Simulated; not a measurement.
# The cluster GeSe₂+ (doublet): trial inputs and their diagnosis

Aim: try 2 inputs for the cluster GeSe₂+ (doublet) as typed, read how each ends, and find what has to change.

Computed with an electronic-structure code, Gaussian basis. Level: the settings change from run to run.

## 1. The relaxed structure

The structure was relaxed beforehand with PBE0-D4 in a triple-zeta def2 set.

3 atoms, charge 1, spin multiplicity 2.

Atoms are counted from 1 here; the program's logs count them from 0.

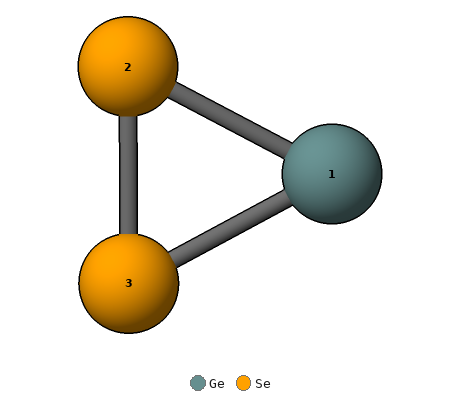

The geometry (germanium teal, selenium orange); atoms are numbered from 1 in the order of the file.

## 2. Attempt 1

in.yaml reads:

```yaml
crystal:
  periodic: [false, false, false]
  atoms:
    - {symbol: Ge, position_ang: [-0.434440, 0.689670, -0.312013]}
    - {symbol: Se, position_ang: [0.793252, -0.098799, -0.131587]}
    - {symbol: Se, position_ang: [-0.418615, -0.705816, 0.399021]}
basis:
  gaussian: {orbitals: def2-SVPD, nuclear_model: gaussian}
hamiltonian: {xc: {name: B3LYP5}}
output: {forces: true}
```

On the command line:

```sh
> dft run in.yaml --threads 4 --pin off --events-out ev --progress --plain --max-ram 3916MiB
```

The log of the run:

```text
Functional definition: B3LYP5
  name "B3LYP5"
  cite "Stephens, Devlin, Chabalowski & Frisch, J. Phys. Chem. 98, 11623 (1994) doi:10.1021/j100096a001"
  cite "Becke, Phys. Rev. A 38, 3098 (1988) doi:10.1103/PhysRevA.38.3098"
  cite "Lee, Yang & Parr, Phys. Rev. B 37, 785 (1988) doi:10.1103/PhysRevB.37.785"
  cite "Vosko, Wilk & Nusair, Can. J. Phys. 58, 1200 (1980) doi:10.1139/p80-159"
  parameter a0 = 0.2
  parameter ax = 0.72
  parameter ac = 0.81
  exchange = (1 - a0 - ax)*slater_x + ax*b88_x + a0*exact_x
  correlation = (1 - ac)*vwn5_c + ac*lyp_c
1157 factors; integrals over basis functions are off by at most 7.1e-4 eV
mean field evaluation 1: about -187128.9740 eV, gradient 2.2e1 eV
mean field evaluation 2: about -187129.2530 eV, gradient 2.1e1 eV
mean field evaluation 4: about -187130.0769 eV, gradient 6.1e-1 eV
mean field evaluation 8: about -187130.1085 eV, gradient 5.9e-2 eV
mean field evaluation 16: about -187130.1085 eV, gradient 3.4e-5 eV
mean field -187130.10846381 eV, -6876.9046447018 hartree, gradient 3.4e-5 eV, S^2 0.000000; 0 other end points of the search recorded, 0 dependent functions left out
the calculation of the forces begins
reference -187130.10866281 eV, -6876.9046520150 hartree; 50, 50 occupied and 70, 70 virtual orbitals, 1157 factors
Total energy: -187130.10866281 eV, -6876.9046520150 hartree
Atom 0 at    -0.434440     0.689670    -0.312013 Å, force   -67.374623    93.124572   -35.406159 eV/Å
Atom 1 at     0.793252    -0.098799    -0.131587 Å, force   152.370207    -0.045666   -27.646190 eV/Å
Atom 2 at    -0.418615    -0.705816     0.399021 Å, force   -84.995584   -93.078906    63.052349 eV/Å
Dipole moment:     0.146773    -0.160888     0.055655 e Å
```

Wall time 2.8 s (4 threads of Arm Neoverse V1, shared host).

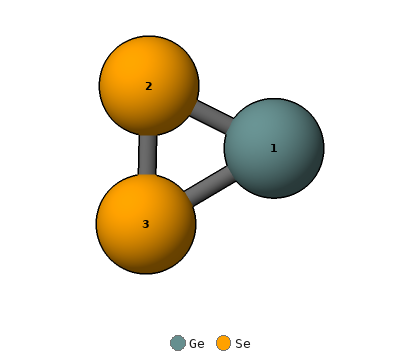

The geometry of this input.

What is wrong: It ended without an error, which proves nothing about the input. The geometry is squeezed well below its size. The shortest distance is 1.46 Å (Se2–Se3), against 2.28 Å in the relaxed molecule. It also asks for charge 0 and multiplicity 1, another species or state than the molecule above. Its energy is no property of the relaxed molecule. To mend it, use the relaxed coordinates, and set charge and spin to those of the species named.

## 3. Attempt 2

in.yaml reads:

```yaml
crystal:
  periodic: [false, false, false]
  atoms:
    - {symbol: Ge, position_ang: [-0.724066, 1.149451, -0.445733]}
    - {symbol: Se, position_ang: [1.322087, -0.141142, -0.219312]}
    - {symbol: Se, position_ang: [-0.598021, -1.008309, 0.665035]}
basis:
  gaussian: {orbitals: cc-pVTZ, final_grid: {core_spheres: 1, valence_spheres: 1, degree: 5}}
total_charge: 1
magnetization: {spin_polarized: true, initial_magnetization: 1}
hamiltonian: {xc: {name: r2SCAN}}
scf: {omitted_lower_state_checks: [starts]}
output: {forces: true}
```

Same command.

The log of the run (excerpt; [...] marks lines left out):

```text
Functional definition: r2SCAN
  name "r2SCAN"
  cite "Furness, Kaplan, Ning, Perdew & Sun, J. Phys. Chem. Lett. 11, 8208 (2020) doi:10.1021/acs.jpclett.0c02405"
  cite "Furness, Kaplan, Ning, Perdew & Sun, J. Phys. Chem. Lett. 11, 9248 (2020) doi:10.1021/acs.jpclett.0c03077"
  parent r2scan
[...]
1117 factors; their error is unknown
[...]
mean field -187246.74353930 eV, -6881.1909046681 hartree, gradient 7.5e-5 eV, S^2 0.785245; 0 other end points of the search recorded, 0 dependent functions left out
[...]
reference -187246.74354024 eV, -6881.1909047026 hartree; 50, 49 occupied and 79, 80 virtual orbitals, 1117 factors
Total energy: -187246.74354024 eV, -6881.1909047026 hartree
Atom 0 at    -0.724066     1.149451    -0.445733 Å, force    -0.973995     1.542856    -0.597813 eV/Å
Atom 1 at     1.322087    -0.141142    -0.219312 Å, force     0.088334    -0.953372     0.483521 eV/Å
Atom 2 at    -0.598021    -1.008309     0.665035 Å, force     0.885660    -0.589484     0.114292 eV/Å
Dipole moment:    -0.243395     0.386827    -0.150064 e Å
Checks for a lower state left out: starts
```

Wall time 3.9 s (4 threads of Arm Neoverse V1, shared host).

What is wrong: The run converged, but a converged run isn't a right one. The integration grid is far too coarse. Its energy carries the error of the grid. Fix: drop final_grid and take the default grid.

## 4. Summary

```
attempt             level      ended                                         cause   time
      1  B3LYP5/def2-SVPD  converged  the geometry is squeezed well below its size  2.8 s
      2    r2SCAN/cc-pVTZ  converged        the integration grid is far too coarse  3.9 s
```

2 converged. The dangerous case is the input that converges on a wrong geometry, charge, spin, basis or grid: often only a look at the input shows it.
